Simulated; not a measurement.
## BaTiO3: one change and its effect

System: BaTiO3 (Amm2, 5 atoms in the cell).
Method of the first run: DFT r2SCAN+U, scalar-relativistic, plane waves, PAW, Ueff = 4 eV on Ti d, no spin polarisation.

The structure derives from an entry of the Crystallography Open Database. Text and figures count atoms from 1; the logs count them from 0 in places.

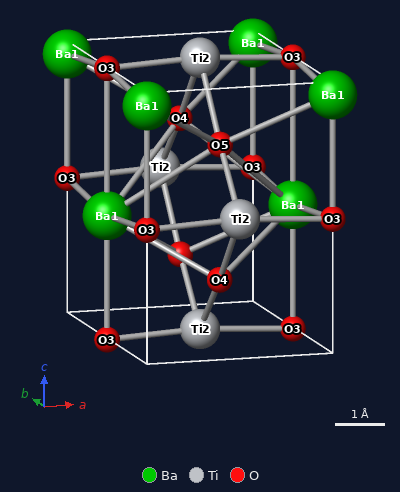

The structure (ball-and-stick view of the cell 2 times as large as that of the calculation, set on its symmetry axes, seen slightly off an axis; atoms are numbered from 1 in the order of the input).

### The input, the first run
```yaml
crystal:
  lattice:
    - [3.9951440239, 0.0, 0.0]
    - [0.0, 2.8424767275, 2.8480072467]
    - [0.0, -2.8424767275, 2.8480072467]
  atoms:
    - { symbol: Ba, position: [0.0, -0.048262304, -0.048262304] }
    - { symbol: Ti, position: [0.5, 0.5135753574, 0.5135753574] }
    - { symbol: O, position: [0.0, 0.4947134011, 0.4947134011] }
    - { symbol: O, position: [0.5, 0.4954342955, 0.9880908446] }
    - { symbol: O, position: [0.5, 0.9880908446, 0.4954342955] }
basis:
  ecutwfc: 500
kpoints:
  mp_grid: { grid: [6, 6, 6] }
hamiltonian:
  xc: r2scan
  hubbard: { sites: [{ species: Ti, l: d, u_eff: 4.0 }] }
scf:
  occupations: { method: gaussian, width: 0.05 }
output:
  forces: true
  stress: true
  eigenvalues: true
```

Launched with:
```bash
dft run input.yaml --threads 1 --pin off --max-ram 2560MiB --backend cpu --events-out ev --progress --plain --runs-dir out
```

Hardware: 1 thread of Intel Xeon @ 2.50GHz (Skylake/Cascade Lake), 189 GiB of memory available, shared host.

### Output, shortened to warnings, some set-up lines, iterations and results (the first run)
```
Basis set: ecut = 500 eV, 1647 PW (Γ), exchange–correlation on 120×120×120 points (64 copies of the dense FFT grid, shifted against one another)
Symmetry: 4 space group operations
k-points: 52 of 216 (time reversal used)
Initial density: superposition of atomic densities (chi_scale 0.1, normalization cell, long waves kept (reshape's long-wave potential 0.00 eV rms))
[...]
SCF iter   1: F=—  HF=-10180.602480 eV  |F-HF|=—  |Δ(HF+E_count)|=         —  Δρ=6.84e-2  dr2=4.34e0  dr2_τ=3.73e-1  ethr=3.10e-3  ⟨swp⟩=7.4  Hψ=7118  notcnv=0
SCF iter   2: F=—  HF=-10180.149339 eV  |F-HF|=—  |Δ(HF+E_count)|=   4.53e-1  Δρ=3.47e-2  dr2=6.82e-1  dr2_τ=9.84e-2  ethr=3.10e-3  ⟨swp⟩=3.1  Hψ=3169  notcnv=0  defer=52
SCF iter   3: F=—  HF=-10180.134698 eV  |F-HF|=—  |Δ(HF+E_count)|=   1.46e-2  Δρ=1.41e-2  dr2=1.53e-1  dr2_τ=1.27e-2  ethr=1.70e-3  ⟨swp⟩=2.2  Hψ=2008  notcnv=0  defer=52
SCF iter   4: F=—  HF=-10180.139316 eV  |F-HF|=—  |Δ(HF+E_count)|=   4.62e-3  Δρ=6.23e-3  dr2=2.21e-2  dr2_τ=3.10e-3  ethr=3.82e-4  ⟨swp⟩=2.4  Hψ=2296  notcnv=0  defer=53
SCF iter   5: F=—  HF=-10180.138717 eV  |F-HF|=—  |Δ(HF+E_count)|=   6.00e-4  Δρ=1.95e-3  dr2=2.39e-3  dr2_τ=2.09e-4  ethr=5.52e-5  ⟨swp⟩=2.7  Hψ=2527  notcnv=0  defer=52
SCF iter   6: F=—  HF=-10180.138671 eV  |F-HF|=—  |Δ(HF+E_count)|=   4.59e-5  Δρ=6.25e-4  dr2=2.28e-4  dr2_τ=2.61e-5  ethr=5.97e-6  ⟨swp⟩=2.4  Hψ=2205  notcnv=0  defer=52
SCF iter   7: F=—  HF=-10180.138659 eV  |F-HF|=—  |Δ(HF+E_count)|=   1.21e-5  Δρ=2.71e-4  dr2=5.87e-5  dr2_τ=3.56e-6  ethr=5.69e-7  ⟨swp⟩=2.0  Hψ=2004  notcnv=0  defer=52
SCF iter   8: F=—  HF=-10180.138650 eV  |F-HF|=—  |Δ(HF+E_count)|=   8.51e-6  Δρ=4.43e-5  dr2=7.90e-7  dr2_τ=1.38e-7  ethr=1.47e-7  ⟨swp⟩=2.7  Hψ=2177  notcnv=0  defer=52
SCF iter   9: F=-10180.138651 eV  HF=-10180.138651 eV  |F-HF|=4.63e-9  |Δ(HF+E_count)|=   5.34e-7  Δρ=7.13e-6  dr2=3.79e-8  dr2_τ=3.84e-9  ethr=2.50e-10  ⟨swp⟩=12.3  Hψ=6921  …
SCF 1 converged in 9 iterations: F = -10180.138651 eV  dr2 = 3.79e-8
SCF converged after 9 iterations
Free energy (F): -10180.138651 eV
Harris-Foulkes:  -10180.138651 eV  (|F-HF|=4.63e-9)
Internal energy: -10180.138651 eV  (E = F + TS)
E sigma→0 (E₀):  -10180.138651 eV
Fermi energy:    11.374983 eV
--- Per-component energies (eV) ---
  E_band       = -182.412474
  E_kinetic    = 974.434169
  E_local      = -2129.694373  (includes V_loc(G=0)·N_el)
  E_nonlocal   = 198.273221
  E_hartree    = 830.121361
  E_xc         = -475.907921
  E_vxc        = -605.041066  (∫ρ·V_xc dr)
  E_hubbard    = 3.271655  (on-site DFT+U / exact-exchange correction)
  E_vhub       = 2.309337  (the Hubbard potential's part of the band-sum identity)
  E_paw        = -6784.350169  (= ΣΔE_a)
  E_vpaw       = -319.723857  (= ΣTr[D̂ρ^β])
  E_aug_tail   = 0.003166  (compensation charges beyond the density's cutoff)
  E_vtau       = 36.786908  (kinetic-family band-sum trace: ∫τ·v_τ [+ j·A + Jᵃ·Aᵃ] dr)
  E_ewald      = -2796.010896
  E_core_change = -0.278864  (= ΣΔE_core)
  E_smearing   = -0.000000  (= −TS)
  E_closure    = 0.000000  (closes the sum)
  Σ components = -10180.138651   (vs F -10180.138651, Δ=0.00e0)
--- Forces (eV/Å), atoms counted from 1 ---
  atom   1  Ba     0.00000000     0.00000000     2.11957801
  atom   2  Ti     0.00000000     0.00000000    -1.20291979
  atom   3  O      0.00000000     0.00000000    -0.26860763
  atom   4  O     -0.00000000     0.10253715    -0.32401661
  atom   5  O      0.00000000    -0.10253715    -0.32401661
  max |Σ_I F_I| component: 1.74e-5 eV/Å
--- Stress (GPa, compression-positive) ---
        2.990705       0.000000       0.000000
        0.000000      -0.544573      -0.000000
        0.000000      -0.000000       4.255644
  P = ⅓ Tr σ = 2.2339 GPa (22.339 kbar)
Occupation matrices written to [file]
```

For the second run the input was changed thus:
```diff
-    - { symbol: Ba, position: [0.0, -0.048262304, -0.048262304] }
+    - { symbol: Ba, position: [0.0, 0.0439074053, 0.0439074053] }
```

Predict how the results change.

With the same functional and potentials, the second run lies 25.4 meV per atom lower. The gap on the mesh goes from 2.80 to 2.86 eV. The pressure goes from 2.23 to 1.82 GPa. The largest force goes from 2.120 to 1.630 eV/Å. The number of SCF iterations is the same.

### Output, shortened to warnings, some set-up lines, iterations and results (the second run)
```
Basis set: ecut = 500 eV, 1647 PW (Γ), exchange–correlation on 120×120×120 points (64 copies of the dense FFT grid, shifted against one another)
Symmetry: 4 space group operations
k-points: 52 of 216 (time reversal used)
Initial density: superposition of atomic densities (chi_scale 0.1, normalization cell, long waves kept (reshape's long-wave potential 0.00 eV rms))
[...]
SCF iter   1: F=—  HF=-10180.731734 eV  |F-HF|=—  |Δ(HF+E_count)|=         —  Δρ=6.93e-2  dr2=4.46e0  dr2_τ=3.82e-1  ethr=3.10e-3  ⟨swp⟩=7.4  Hψ=7100  notcnv=0
SCF iter   2: F=—  HF=-10180.259845 eV  |F-HF|=—  |Δ(HF+E_count)|=   4.72e-1  Δρ=3.49e-2  dr2=6.44e-1  dr2_τ=1.03e-1  ethr=3.10e-3  ⟨swp⟩=3.1  Hψ=3173  notcnv=0  defer=52
SCF iter   3: F=—  HF=-10180.256743 eV  |F-HF|=—  |Δ(HF+E_count)|=   3.10e-3  Δρ=1.41e-2  dr2=1.42e-1  dr2_τ=1.20e-2  ethr=1.61e-3  ⟨swp⟩=2.2  Hψ=1947  notcnv=0  defer=52
SCF iter   4: F=—  HF=-10180.265865 eV  |F-HF|=—  |Δ(HF+E_count)|=   9.12e-3  Δρ=6.12e-3  dr2=2.04e-2  dr2_τ=2.99e-3  ethr=3.56e-4  ⟨swp⟩=2.2  Hψ=2306  notcnv=0  defer=52
SCF iter   5: F=—  HF=-10180.265724 eV  |F-HF|=—  |Δ(HF+E_count)|=   1.41e-4  Δρ=1.97e-3  dr2=2.45e-3  dr2_τ=2.10e-4  ethr=5.09e-5  ⟨swp⟩=2.9  Hψ=2634  notcnv=0  defer=52
SCF iter   6: F=—  HF=-10180.265660 eV  |F-HF|=—  |Δ(HF+E_count)|=   6.43e-5  Δρ=6.63e-4  dr2=2.60e-4  dr2_τ=2.95e-5  ethr=6.12e-6  ⟨swp⟩=2.8  Hψ=2403  notcnv=0  defer=52
SCF iter   7: F=—  HF=-10180.265639 eV  |F-HF|=—  |Δ(HF+E_count)|=   2.04e-5  Δρ=2.78e-4  dr2=6.35e-5  dr2_τ=3.25e-6  ethr=6.49e-7  ⟨swp⟩=2.0  Hψ=1979  notcnv=0  defer=52
SCF iter   8: F=—  HF=-10180.265627 eV  |F-HF|=—  |Δ(HF+E_count)|=   1.20e-5  Δρ=4.94e-5  dr2=1.08e-6  dr2_τ=1.79e-7  ethr=1.59e-7  ⟨swp⟩=2.8  Hψ=2276  notcnv=0  defer=52
SCF iter   9: F=-10180.265628 eV  HF=-10180.265627 eV  |F-HF|=1.18e-8  |Δ(HF+E_count)|=   4.29e-7  Δρ=6.73e-6  dr2=2.35e-8  dr2_τ=3.63e-9  ethr=2.50e-10  ⟨swp⟩=10.7  Hψ=7406  …
SCF 1 converged in 9 iterations: F = -10180.265628 eV  dr2 = 2.35e-8
SCF converged after 9 iterations
Free energy (F): -10180.265628 eV
Harris-Foulkes:  -10180.265627 eV  (|F-HF|=1.18e-8)
Internal energy: -10180.265628 eV  (E = F + TS)
E sigma→0 (E₀):  -10180.265628 eV
Fermi energy:    11.406863 eV
--- Per-component energies (eV) ---
  E_band       = -182.032171
  E_kinetic    = 974.241053
  E_local      = -2119.666512  (includes V_loc(G=0)·N_el)
  E_nonlocal   = 198.210476
  E_hartree    = 825.367512
  E_xc         = -475.860930
  E_vxc        = -604.959345  (∫ρ·V_xc dr)
  E_hubbard    = 3.261527  (on-site DFT+U / exact-exchange correction)
  E_vhub       = 2.305502  (the Hubbard potential's part of the band-sum identity)
  E_paw        = -6784.317610  (= ΣΔE_a)
  E_vpaw       = -319.669289  (= ΣTr[D̂ρ^β])
  E_aug_tail   = 0.003167  (compensation charges beyond the density's cutoff)
  E_vtau       = 36.770237  (kinetic-family band-sum trace: ∫τ·v_τ [+ j·A + Jᵃ·Aᵃ] dr)
  E_ewald      = -2801.225447
  E_core_change = -0.278864  (= ΣΔE_core)
  E_smearing   = -0.000000  (= −TS)
  E_closure    = 0.000000  (closes the sum)
  Σ components = -10180.265628   (vs F -10180.265628, Δ=0.00e0)
--- Forces (eV/Å), atoms counted from 1 ---
  atom   1  Ba     0.00000000    -0.00000000    -1.62956933
  atom   2  Ti     0.00000000     0.00000000     0.87931608
  atom   3  O      0.00000000     0.00000000     0.29175184
  atom   4  O      0.00000000    -0.04837080     0.22933878
  atom   5  O      0.00000000     0.04837080     0.22933878
  max |Σ_I F_I| component: 1.76e-4 eV/Å
--- Stress (GPa, compression-positive) ---
        1.871676       0.000000       0.000000
        0.000000       0.185199      -0.000000
        0.000000      -0.000000       3.404730
  P = ⅓ Tr σ = 1.8205 GPa (18.205 kbar)
Occupation matrices written to [file]
```

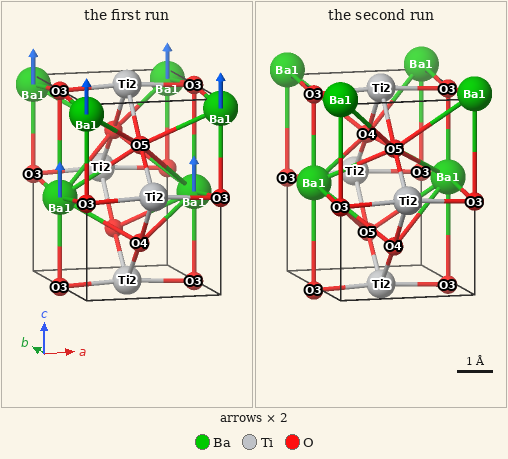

The two input geometries at one scale (ball-and-stick view of the cell 2 times as large as that of the calculation, set on its symmetry axes, seen slightly off an axis). The blue arrows on the first give the shifts of the atoms relative to the cell, magnified 2 times. The largest move is that of Ba1, 0.53 Å. O and Ti stay in place. The cell stays as it was. Among the contacts that change: Ba1–O3 2.603 → 3.128 Å, Ba1–O4 2.717 → 2.986 Å.

### The two runs side by side

| quantity | the first run | the second run |
| --- | --- | --- |
| outcome | converged | converged |
| free energy per atom (eV) | −2036.0277 | −2036.0531 |
| gap on the mesh (eV) | 2.80 | 2.86 |
| pressure (GPa) | 2.23 | 1.82 |
| largest force (eV/Å) | 2.120 | 1.630 |
| SCF iterations | 9 | 9 |
| irreducible k-points | 52 | 52 |
| plane waves at Γ | 1647 | 1647 |
| wall time (shared host) | 54 s | 58 s |
